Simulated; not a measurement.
# Relaxation around Si on the Mg site in MgO

Si on the Mg site in MgO, a crystal with space group Fm3̄m: charge state −1, in a supercell of 54 atoms whose total spin moment was set to 1 μB. The atoms were relaxed with r²SCAN.

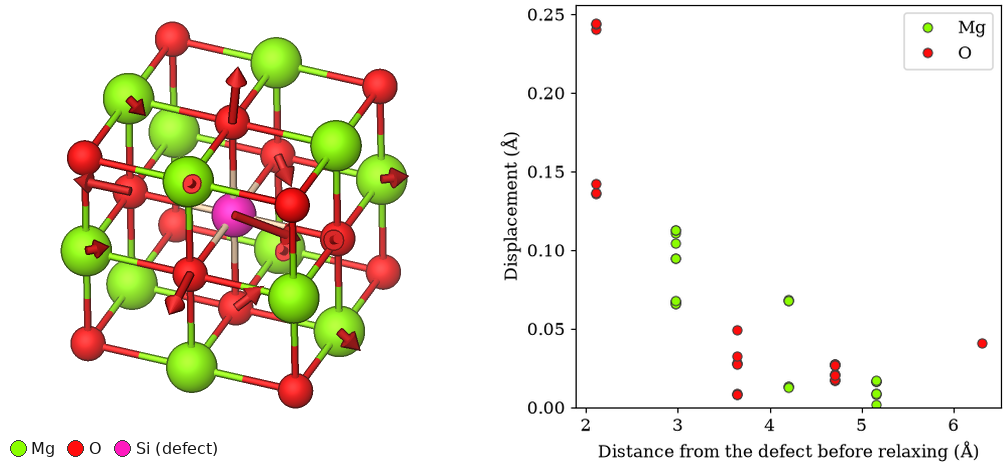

Left: the surroundings of the defect before relaxing, with arrows 5 times as long as the displacements. Right: how far each other atom moves.

The nearest neighbours of the Si atom are six O. Some of them move toward it and others away: O from 2.10 Å to 1.85–2.55 Å. Si itself leaves the site's centre by 0.32 Å. The largest displacement of another atom is 0.24 Å; beyond 4.5 Å, half the shortest distance between a defect and its periodic image, no atom moves by more than 0.05 Å.

Cost of the run (relaxation of atoms, r2SCAN, spin-polarised, Mg26SiO27, 54 atoms, charge -1, k-mesh 1×1×1, cutoff 500 eV): 6.3 min of wall time on 4 threads of Arm Neoverse V1, shared host.
